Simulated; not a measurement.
## A series of single points on Cs

System: Cs (Fm-3m, 1 atom in the cell).
Method: Kohn-Sham DFT of a periodic cell, PBEsol, all-electron LAPW, scalar-relativistic, no spin polarisation.

The 5 runs differ only in the geometry, by a strain of the cell at fixed fractional positions. Against run 3, the strain is εxx = η and εyy = η. The structure derives from a Materials Project entry.

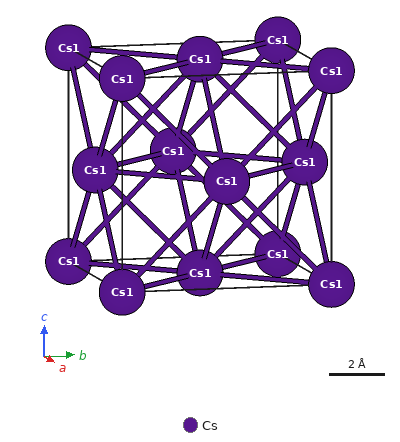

Figure 1. The structure of run 3 (ball-and-stick view of the cell 4 times as large as that of the calculation, set on its symmetry axes, seen slightly off an axis; atoms are numbered from 1 in the order of the input).

**Input of run 3**
```yaml
crystal:
  lattice:
    - [0.0, 3.94833574, 3.94833574]
    - [3.94833574, 0.0, 3.94833574]
    - [3.94833574, 3.94833574, 0.0]
  atoms:
    - { symbol: Cs, position: [0.0, 0.0, 0.0] }
kpoints:
  mp_grid: { grid: [6, 6, 6] }
scf:
  occupations: { method: fermi_dirac, width: 0.05 }
hamiltonian:
  xc: pbesol
  pseudopotentials: { kind: all_electron, lapw: { basis_error: 0.001 } }
output:
  forces: true
  stress: true
  eigenvalues: true
```

Command:
```bash
dft run input.yaml --threads 1 --pin off --max-ram 3072MiB --backend cpu --events-out ev --progress --plain --runs-dir out
```

Run 2 differs from it as follows:
```diff
-    - [0.0, 3.94833574, 3.94833574]
-    - [3.94833574, 0.0, 3.94833574]
-    - [3.94833574, 3.94833574, 0.0]
+    - [0.0, 3.8693690252, 3.94833574]
+    - [3.8693690252, 0.0, 3.94833574]
+    - [3.8693690252, 3.8693690252, 0.0]
```

**Results, with one run withheld**

| run | strain parameter η (%) | free energy per atom, from the lowest run given (meV) | pressure (GPa) |
| --- | --- | --- | --- |
| 1 | −4.0000 | 0.00 | −0.05 |
| 2 | −2.0000 | ? | ? |
| 3 | 0.0000 | 7.30 | −0.18 |
| 4 | 2.0000 | 13.80 | −0.23 |
| 5 | 4.0000 | 21.96 | −0.28 |

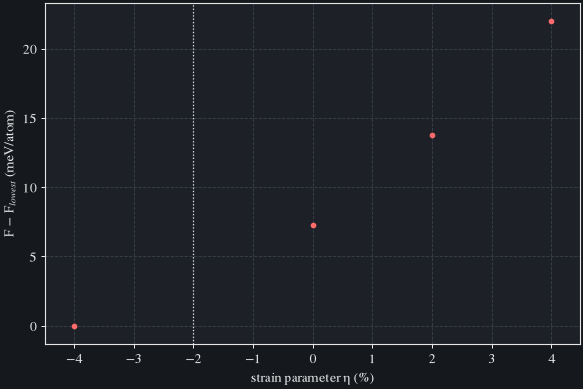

Figure 2. Free energy per atom of the runs given; the dotted line marks run 2.

What should run 2 give?

A quadratic polynomial in the coordinate, fitted to the 4 runs given, misses them by at most 0.05 meV per atom. With x = η − 0.5000, it reads F = 8.7704 + 2.9762 x + 0.22795 x² (meV per atom). At run 2 it gives 2.75 meV per atom, and the run itself gives 2.59. The fit has no minimum inside this range.

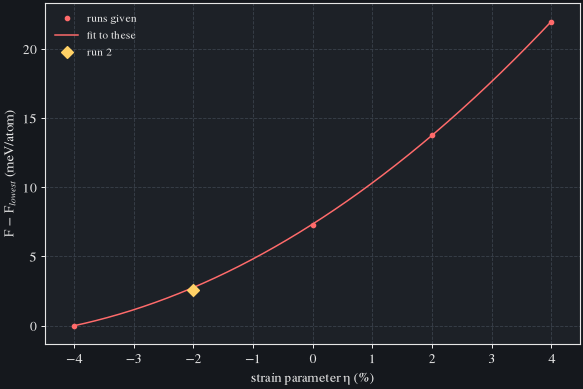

Figure 3. The fit and the withheld run.

**Output, shortened to warnings, some set-up lines, iterations and results (run 2)**
```
Basis set: ecut = 40.97487882833123 eV, 65 PW (Γ), exchange–correlation at level 2
Symmetry: 16 space group operations
k-points: 30 of 216
Initial density: superposition of atomic densities (chi_scale 0.1, normalization cell)
[...]
SCF iter   1: F=—  HF=-211800.599419 eV  |F-HF|=—  |Δ(HF+E_count)|=         —  Δρ=7.15e-4  dr2=1.66e-3  ethr=8.73e-6  ⟨swp⟩=4.8  Hψ=2993  notcnv=0
SCF iter   2: F=—  HF=-211800.599818 eV  |F-HF|=—  |Δ(HF+E_count)|=   3.99e-4  Δρ=2.00e-4  dr2=1.28e-4  ethr=6.78e-7  ⟨swp⟩=2.0  Hψ=2206  notcnv=0
SCF iter   3: F=—  HF=-211800.599294 eV  |F-HF|=—  |Δ(HF+E_count)|=   5.24e-4  Δρ=2.10e-4  dr2=1.74e-4  ethr=6.76e-7  ⟨swp⟩=2.1  Hψ=1377  notcnv=0
SCF iter   4: F=—  HF=-211800.599356 eV  |F-HF|=—  |Δ(HF+E_count)|=   6.13e-5  Δρ=1.21e-4  dr2=6.70e-5  ethr=6.76e-7  ⟨swp⟩=2.0  Hψ=1373  notcnv=0
SCF iter   5: F=—  HF=-211800.599381 eV  |F-HF|=—  |Δ(HF+E_count)|=   2.56e-5  Δρ=5.67e-5  dr2=1.69e-5  ethr=3.53e-7  ⟨swp⟩=2.0  Hψ=1371  notcnv=0
SCF iter   6: F=—  HF=-211800.599386 eV  |F-HF|=—  |Δ(HF+E_count)|=   5.11e-6  Δρ=1.61e-5  dr2=9.19e-7  ethr=8.89e-8  ⟨swp⟩=2.7  Hψ=1393  notcnv=0
SCF iter   7: F=-211800.599387 eV  HF=-211800.599387 eV  |F-HF|=5.89e-8  |Δ(HF+E_count)|=   2.50e-7  Δρ=5.62e-6  dr2=8.64e-8  ethr=4.83e-9  ⟨swp⟩=2.2  Hψ=1380  notcnv=0
SCF 1 converged in 7 iterations: F = -211800.599387 eV  dr2 = 8.64e-8
SCF converged after 7 iterations
Free energy (F): -211800.599387 eV
Harris-Foulkes:  -211800.599387 eV  (|F-HF|=5.89e-8)
Internal energy: -211800.585292 eV  (E = F + TS)
E sigma→0 (E₀):  -211800.592339 eV
Entropy (-TS):   -0.014094 eV (-14.094 meV/atom)
Fermi energy:    3.067483 eV
--- Per-component energies (eV) ---
  E_band       = -765.732739
  E_kinetic    = 225142.999255
  E_xc         = -5153.700767
  E_electrostatic = -431789.883779  (all electrons and nuclei)
  E_smearing   = -0.014094  (= −TS)
  E_closure    = 0.000000  (closes the sum)
  E_atoms      = -211799.681547  (free atoms, spherical and without spin; not in F)
  Σ components = -211800.599387   (vs F -211800.599387, Δ=0.00e0)
  Basis errors (estimates in eV, not in F): energy 2.2e-4 per atom: plane waves 2.1e-4 (1.1e-4 summed), levels above the bands 6.4e-31, relativity 2.8e-9, radial functions 3.3e-6, core shells 7.9e-10; eigenvalues (radial functions only) 1.8e-6; not estimated: angular momenta, meshes, grids; target …
--- Forces (eV/Å), atoms counted from 1 ---
  atom   1  Cs    -0.00000000     0.00000000     0.00000000
  max |Σ_I F_I| component: 3.24e-32 eV/Å
--- Stress (GPa, compression-positive) ---
       -0.122014      -0.000000       0.000000
       -0.000000      -0.122014       0.000000
        0.000000       0.000000      -0.125169
  P = ⅓ Tr σ = -0.1231 GPa (-1.231 kbar)
```

Cost: 5 timed runs behind this (PBEsol single point) took 1 to 1.5 s of wall time each (median 1.3 s), on one thread of Arm Neoverse V2. The hosts were shared with other jobs. The program was a development build.
